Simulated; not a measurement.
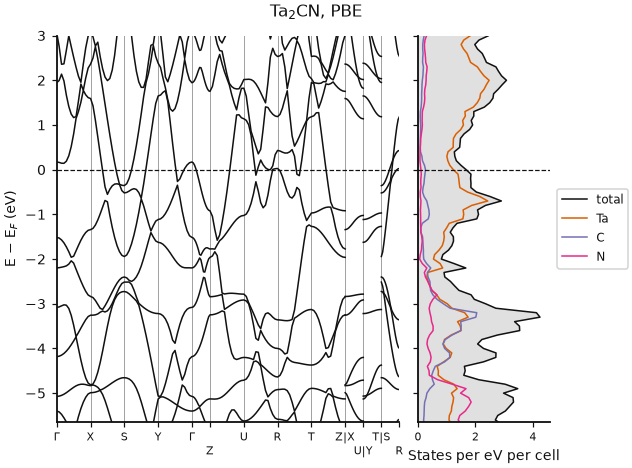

Band structure and density of states. Energies are counted from the Fermi level. The partial curves are projected on Löwdin-orthogonalised atomic shells.

System: Ta2CN, space group Pmmm (No. 47), 4 atoms in the cell.

```xyz
4
Lattice="3.0802 0.0000 0.0000 0.0000 3.0940 0.0000 0.0000 0.0000 5.7673" Properties=species:S:1:pos:R:3 pbc="T T T"
Ta    1.5401    0.0000    4.3286
Ta    1.5401    0.0000    1.4387
C     1.5401    1.5470    2.8836
N     0.0000    0.0000    0.0000
```

Method: DFT PBE, scalar-relativistic, plane waves, PAW, no spin polarisation, 16×16×8 k mesh, Gaussian smearing of 0.1 eV.

Is there a gap at the Fermi level?

Answer. A metal: bands cross the Fermi level along this path.

What is the density of states at the Fermi level?

Answer. The density of states at the Fermi level is about 1.6 per eV and cell (mean within 0.25 eV), or 0.41 per atom.

The structure is an invented one, so it need not be a known or stable phase. The electron count is odd and the run has no spin polarisation, so a magnetic state may lie lower. Spin-orbit coupling is left out, which matters for Ta.

The PBE single point behind this (4 atoms in its input) needed 3.5 min of wall time on one thread of AMD EPYC (Zen 3), with a peak memory of 0.94 GiB. Launch command: `dft run input.yaml --threads 1 --pin off --max-ram 2560MiB --backend cpu --events-out ev --progress --plain --runs-dir out`. The host was shared, and the program was a development build.
